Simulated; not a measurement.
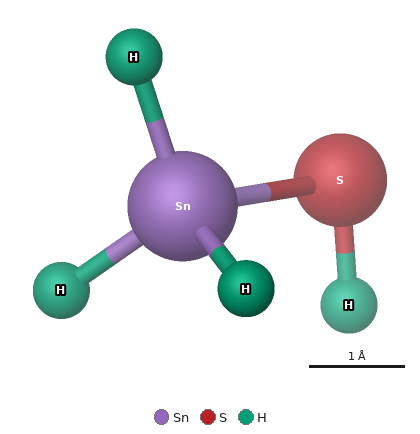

Fig. 1: The structure as given in the input (ball-and-stick view, seen at a tilt). Sticks mark near contacts.

## Geometry relaxation of SnH4S

SnH4S, computed with RKS PBE0-D4/def2-TZVP.

### Log
```
Functional definition: PBE0
  name "PBE0"
  cite "Adamo & Barone, J. Chem. Phys. 110, 6158 (1999) doi:10.1063/1.478522"
  cite "Perdew, Burke & Ernzerhof, Phys. Rev. Lett. 77, 3865 (1996) doi:10.1103/PhysRevLett.77.3865"
  parent pbe
  parameter a = 0.25
  parameter kappa = 0.804
  parameter beta = 0.06672455060314922
  exchange = (1 - a)*pbe_x(kappa = kappa, mu = beta*pi^2/3) + a*exact_x
  correlation = pbe_c(beta = beta)
908 factors; their error is unknown
mean field evaluation 1: about -16727.9248 eV, gradient 1.7e1 eV
mean field evaluation 2: about -16727.9349 eV, gradient 1.8e1 eV
mean field evaluation 4: about -16728.6670 eV, gradient 6.0e-1 eV
mean field evaluation 8: about -16728.7659 eV, gradient 1.9e-1 eV
mean field evaluation 16: about -16728.7660 eV, gradient 1.3e-5 eV
mean field -16728.76598692 eV, -614.7708108543 hartree, gradient 1.3e-5 eV, S^2 0.000000; 0 other end points of the search recorded, 0 dependent functions left out
the calculation of the forces begins
reference -16728.76602003 eV, -614.7708120711 hartree; 21, 21 occupied and 90, 90 virtual orbitals, 908 factors
relax step   1: F+E_penalty+E_count = -16728.85637815 eV  Δ(F+E_penalty+E_count) = +0.000e0 eV  max|allowed force component| = 5.061e-1 eV/Å  Δτ_max = 0.0000 Å  (24 SCF iters, accepted)
these checks for a lower state are left out or cut short: starts, cluster_reference, orbital_swaps, neighbouring_geometries, increment
908 factors; their error is unknown
mean field -16728.74727306 eV, -614.7701231327 hartree, gradient 2.1e-5 eV, S^2 0.000000; 0 other end points of the search recorded, 0 dependent functions left out
the calculation of the forces begins
reference -16728.74730642 eV, -614.7701243588 hartree; 21, 21 occupied and 90, 90 virtual orbitals, 908 factors
relax step   2: F+E_penalty+E_count = -16728.83795241 eV  Δ(F+E_penalty+E_count) = +1.843e-2 eV  max|allowed force component| = 3.964e-1 eV/Å  Δτ_max = 0.1007 Å  (28 SCF iters, rejected (line search))
these checks for a lower state are left out or cut short: starts, cluster_reference, orbital_swaps, neighbouring_geometries, increment
908 factors; their error is unknown
mean field -16728.77964506 eV, -614.7713127818 hartree, gradient 1.4e-5 eV, S^2 0.000000; 0 other end points of the search recorded, 0 dependent functions left out
the calculation of the forces begins
reference -16728.77967824 eV, -614.7713140010 hartree; 21, 21 occupied and 90, 90 virtual orbitals, 908 factors
relax step   3: F+E_penalty+E_count = -16728.87012028 eV  Δ(F+E_penalty+E_count) = -1.374e-2 eV  max|allowed force component| = 5.358e-2 eV/Å  Δτ_max = 0.0435 Å  (29 SCF iters, accepted)
these checks for a lower state are left out or cut short: starts, cluster_reference, orbital_swaps, neighbouring_geometries, increment
908 factors; their error is unknown
mean field evaluation 32: about -16728.6828 eV, gradient 7.2e-3 eV
mean field -16728.78014509 eV, -614.7713311577 hartree, gradient 1.4e-5 eV, S^2 0.000000; 0 other end points of the search recorded, 0 dependent functions left out
the calculation of the forces begins
reference -16728.78017827 eV, -614.7713323769 hartree; 21, 21 occupied and 90, 90 virtual orbitals, 908 factors
relax step   4: F+E_penalty+E_count = -16728.87061436 eV  Δ(F+E_penalty+E_count) = -4.941e-4 eV  max|allowed force component| = 1.098e-2 eV/Å  Δτ_max = 0.0320 Å  (28 SCF iters, accepted)
these checks for a lower state are left out or cut short: starts, cluster_reference, orbital_swaps, neighbouring_geometries, increment
908 factors; their error is unknown
mean field -16728.78005130 eV, -614.7713277108 hartree, gradient 1.4e-5 eV, S^2 0.000000; 0 other end points of the search recorded, 0 dependent functions left out
the calculation of the forces begins
reference -16728.78008447 eV, -614.7713289297 hartree; 21, 21 occupied and 90, 90 virtual orbitals, 908 factors
relax step   5: F+E_penalty+E_count = -16728.87054029 eV  Δ(F+E_penalty+E_count) = +7.407e-5 eV  max|allowed force component| = 5.863e-2 eV/Å  Δτ_max = 0.0235 Å  (29 SCF iters, rejected (line search))
these checks for a lower state are left out or cut short: starts, cluster_reference, orbital_swaps, neighbouring_geometries, increment
908 factors; their error is unknown
mean field -16728.78020933 eV, -614.7713335183 hartree, gradient 1.3e-5 eV, S^2 0.000000; 0 other end points of the search recorded, 0 dependent functions left out
the calculation of the forces begins
reference -16728.78024250 eV, -614.7713347375 hartree; 21, 21 occupied and 90, 90 virtual orbitals, 908 factors
relax step   6: F+E_penalty+E_count = -16728.87068170 eV  Δ(F+E_penalty+E_count) = -6.733e-5 eV  max|allowed force component| = 2.859e-3 eV/Å  Δτ_max = 0.0118 Å  (27 SCF iters, accepted)
these checks for a lower state are left out or cut short: starts, cluster_reference, orbital_swaps, neighbouring_geometries, increment
908 factors; their error is unknown
mean field -16728.78024238 eV, -614.7713347329 hartree, gradient 1.4e-5 eV, S^2 0.000000; 0 other end points of the search recorded, 0 dependent functions left out
the calculation of the forces begins
reference -16728.78027555 eV, -614.7713359521 hartree; 21, 21 occupied and 90, 90 virtual orbitals, 908 factors
relax step   7: F+E_penalty+E_count = -16728.87072194 eV  Δ(F+E_penalty+E_count) = -4.025e-5 eV  max|allowed force component| = 2.471e-2 eV/Å  Δτ_max = 0.0297 Å  (27 SCF iters, accepted)
these checks for a lower state are left out or cut short: starts, cluster_reference, orbital_swaps, neighbouring_geometries, increment
908 factors; their error is unknown
mean field evaluation 64: about -16728.7803 eV, gradient 1.3e-5 eV
mean field -16728.78026785 eV, -614.7713356690 hartree, gradient 1.3e-5 eV, S^2 0.000000; 0 other end points of the search recorded, 0 dependent functions left out
the calculation of the forces begins
reference -16728.78030103 eV, -614.7713368882 hartree; 21, 21 occupied and 90, 90 virtual orbitals, 908 factors
relax step   8: F+E_penalty+E_count = -16728.87074201 eV  Δ(F+E_penalty+E_count) = -2.007e-5 eV  max|allowed force component| = 7.563e-3 eV/Å  Δτ_max = 0.0043 Å  (28 SCF iters, accepted)
these checks for a lower state are left out or cut short: starts, cluster_reference, orbital_swaps, neighbouring_geometries, increment
908 factors; their error is unknown
mean field -16728.78027186 eV, -614.7713358163 hartree, gradient 6.4e-6 eV, S^2 0.000000; 0 other end points of the search recorded, 0 dependent functions left out
the calculation of the forces begins
reference -16728.78030504 eV, -614.7713370356 hartree; 21, 21 occupied and 90, 90 virtual orbitals, 908 factors
relax step   9: F+E_penalty+E_count = -16728.87074638 eV  Δ(F+E_penalty+E_count) = -4.369e-6 eV  max|allowed force component| = 1.621e-4 eV/Å  Δτ_max = 0.0022 Å  (21 SCF iters, accepted)
```

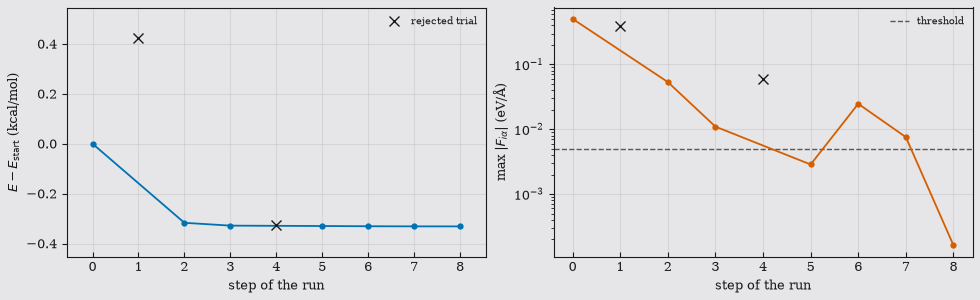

Fig. 2: Progress of the relaxation, step by step (the first geometry is step 0 here and step 1 in the log).

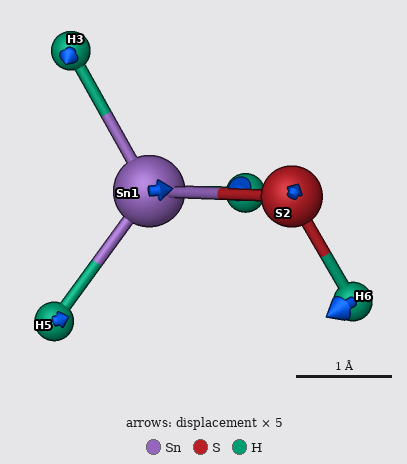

Fig. 3: The starting structure with the displacements as blue arrows, magnified 5 times (ball-and-stick view, seen at a tilt). The two geometries are laid on each other by the best rigid fit. After 8 geometry steps the energy has fallen by 0.33 kcal/mol. The largest force component goes from 0.51 to 0.00016 eV/Å. The line search rejected the trial steps at points 1, 4 (counted from 0) and went back. H6 moves most after the best rigid fit: 0.085 Å. By element the largest moves are H 0.085 Å, Sn 0.054 Å, S 0.035 Å. Among the contacts that change: Sn1–S2 2.430 → 2.405 Å, Sn1–H5 1.697 → 1.706 Å, Sn1–H4 1.710 → 1.706 Å, Sn1–H3 1.697 → 1.701 Å. Among the angles that change: S2–Sn1–H4 105.5° → 109.4°, H3–Sn1–H5 114.6° → 111.4°. (Atoms are counted from 1 in the order of the input.)

```
908 factors; their error is unknown
mean field -16728.78027186 eV, -614.7713358163 hartree, gradient 6.7e-6 eV, S^2 0.000000; 1 other end points of the search recorded, 0 dependent functions left out
the calculation of the forces begins
reference -16728.78030504 eV, -614.7713370356 hartree; 21, 21 occupied and 90, 90 virtual orbitals, 908 factors
Total energy: -16728.87077955 eV, -614.7746619127 hartree
Atom 0 at    -0.708517    -0.417157    -1.275407 Å, force    -0.000109     0.000078    -0.000129 eV/Å
Atom 1 at     0.757022    -1.654475     0.176080 Å, force     0.000130    -0.000102    -0.000076 eV/Å
Atom 2 at     0.314835     0.648050    -2.118764 Å, force     0.000059    -0.000005     0.000020 eV/Å
Atom 3 at    -1.498127    -1.493630    -2.336830 Å, force     0.000023     0.000039    -0.000049 eV/Å
Atom 4 at    -1.853761     0.431006    -0.338368 Å, force    -0.000003    -0.000162     0.000090 eV/Å
Atom 5 at    -0.234834    -2.392656     0.700943 Å, force    -0.000100     0.000151     0.000144 eV/Å
Dipole moment:    -0.291203     0.063446    -0.113957 e Å
```

### Trajectory as extended XYZ (Å, eV, eV/Å), 9 frames, from step=1 to step=9
```
6
Properties=species:S:1:pos:R:3:forces:R:3 step=1 energy=-16728.85638
Sn   -0.7116   -0.3648   -1.2613    0.1432  -0.5061   0.0558
S     0.7442   -1.6415    0.2060   -0.0668   0.1892  -0.0987
H     0.3194    0.6375   -2.1618    0.0074   0.0844   0.0423
H    -1.4652   -1.5193   -2.2737   -0.0342   0.1000  -0.0016
H    -1.8749    0.4609   -0.3413   -0.0210   0.1070   0.0281
H    -0.2353   -2.4517    0.6397   -0.0287   0.0256  -0.0259
6
Properties=species:S:1:pos:R:3:forces:R:3 step=2 energy=-16728.83795 accepted=F
Sn   -0.7029   -0.4520   -1.2550    0.1081   0.3562  -0.1233
S     0.7906   -1.6139    0.2262   -0.3964  -0.1165  -0.0780
H     0.3107    0.6303   -2.0933   -0.0229  -0.0259  -0.0757
H    -1.5195   -1.5198   -2.3089    0.0780  -0.0354   0.0672
H    -1.8374    0.4478   -0.3482   -0.0125  -0.0758   0.0336
H    -0.2648   -2.3712    0.5868    0.2457  -0.1025   0.1762
6
Properties=species:S:1:pos:R:3:forces:R:3 step=3 energy=-16728.87012
Sn   -0.7077   -0.4079   -1.2658    0.0290  -0.0308  -0.0003
S     0.7526   -1.6285    0.2106   -0.0536   0.0119  -0.0260
H     0.3129    0.6430   -2.1308    0.0001  -0.0036   0.0042
H    -1.4946   -1.5123   -2.3016    0.0055   0.0148   0.0055
H    -1.8539    0.4600   -0.3492   -0.0073   0.0037   0.0069
H    -0.2327   -2.4331    0.6444    0.0263   0.0041   0.0097
6
Properties=species:S:1:pos:R:3:forces:R:3 step=4 energy=-16728.87061
Sn   -0.7099   -0.4124   -1.2706    0.0077  -0.0021   0.0030
S     0.7532   -1.6373    0.1947    0.0070   0.0082  -0.0092
H     0.3167    0.6424   -2.1232   -0.0019   0.0007   0.0004
H    -1.4992   -1.5008   -2.3192   -0.0002  -0.0033  -0.0041
H    -1.8562    0.4485   -0.3469   -0.0015   0.0019   0.0034
H    -0.2280   -2.4193    0.6729   -0.0110  -0.0055   0.0065
6
Properties=species:S:1:pos:R:3:forces:R:3 step=5 energy=-16728.87054 accepted=F
Sn   -0.7074   -0.4138   -1.2730   -0.0211  -0.0071  -0.0085
S     0.7555   -1.6486    0.1817   -0.0462  -0.0477   0.0410
H     0.3132    0.6489   -2.1226    0.0043  -0.0009   0.0009
H    -1.4951   -1.5000   -2.3270    0.0004   0.0117   0.0019
H    -1.8538    0.4395   -0.3410    0.0040  -0.0044  -0.0030
H    -0.2359   -2.4048    0.6896    0.0586   0.0484  -0.0323
6
Properties=species:S:1:pos:R:3:forces:R:3 step=6 energy=-16728.87068
Sn   -0.7092   -0.4138   -1.2719    0.0014  -0.0005   0.0005
S     0.7544   -1.6425    0.1890    0.0016   0.0013  -0.0029
H     0.3157    0.6444   -2.1222   -0.0005   0.0001   0.0006
H    -1.4984   -1.4991   -2.3243    0.0000  -0.0007  -0.0017
H    -1.8552    0.4435   -0.3441    0.0000  -0.0003   0.0012
H    -0.2307   -2.4114    0.6812   -0.0027   0.0000   0.0024
6
Properties=species:S:1:pos:R:3:forces:R:3 step=7 energy=-16728.87072
Sn   -0.7085   -0.4175   -1.2757   -0.0060   0.0047  -0.0010
S     0.7574   -1.6548    0.1745   -0.0211  -0.0224   0.0177
H     0.3152    0.6480   -2.1182   -0.0007   0.0006  -0.0006
H    -1.4982   -1.4932   -2.3379    0.0001   0.0003   0.0001
H    -1.8540    0.4302   -0.3379    0.0030  -0.0022  -0.0025
H    -0.2352   -2.3917    0.7030    0.0247   0.0190  -0.0137
6
Properties=species:S:1:pos:R:3:forces:R:3 step=8 energy=-16728.87074
Sn   -0.7085   -0.4170   -1.2751   -0.0021   0.0025   0.0001
S     0.7569   -1.6534    0.1770   -0.0063  -0.0073   0.0054
H     0.3147    0.6478   -2.1190    0.0009   0.0001  -0.0003
H    -1.4981   -1.4939   -2.3360   -0.0005  -0.0009  -0.0006
H    -1.8538    0.4322   -0.3390    0.0004  -0.0011   0.0000
H    -0.2344   -2.3946    0.6998    0.0076   0.0068  -0.0046
6
Properties=species:S:1:pos:R:3:forces:R:3 step=9 energy=-16728.87075
Sn   -0.7085   -0.4172   -1.2754   -0.0001   0.0001  -0.0001
S     0.7570   -1.6545    0.1761    0.0001  -0.0001  -0.0001
H     0.3148    0.6481   -2.1188    0.0001   0.0000   0.0000
H    -1.4981   -1.4936   -2.3368    0.0000   0.0000   0.0000
H    -1.8538    0.4310   -0.3384    0.0000  -0.0002   0.0001
H    -0.2348   -2.3927    0.7009   -0.0001   0.0002   0.0001
```

The run was set up as follows.

### Input file
```yaml
crystal:
  periodic: [false, false, false]
  atoms:
    - {symbol: Sn, position_ang: [-0.711605, -0.364804, -1.261345]}
    - {symbol: S, position_ang: [0.744195, -1.641494, 0.206040]}
    - {symbol: H, position_ang: [0.319362, 0.637512, -2.161776]}
    - {symbol: H, position_ang: [-1.465184, -1.519309, -2.273662]}
    - {symbol: H, position_ang: [-1.874873, 0.460909, -0.341310]}
    - {symbol: H, position_ang: [-0.235276, -2.451676, 0.639707]}
basis:
  gaussian: {orbitals: def2-TZVP}
hamiltonian: {xc: pbe0, dispersion: d4}
relax: {f_tol: 0.005, max_steps: 200}
```

Launched with:
```bash
dft run in.yaml --threads 8 --pin off --events-out ev --progress --plain --max-ram 19148MiB
```

### Key numbers

- outcome: converged
- total energy: −16728.8708 eV
- mean-field energy: −16728.7803 eV
- dispersion energy: −0.0905 eV
- SCF solution under orbital rotations: stable
- largest force (length of the vector) at the end: under 0.001 eV/Å
- dipole moment: 1.53 D
- hardware: 8 threads of Intel Xeon @ 2.50GHz, 31 GiB of memory available, shared host
- wall time: 9.5 s (CPU time 56 s)
- peak memory: 0.48 GiB
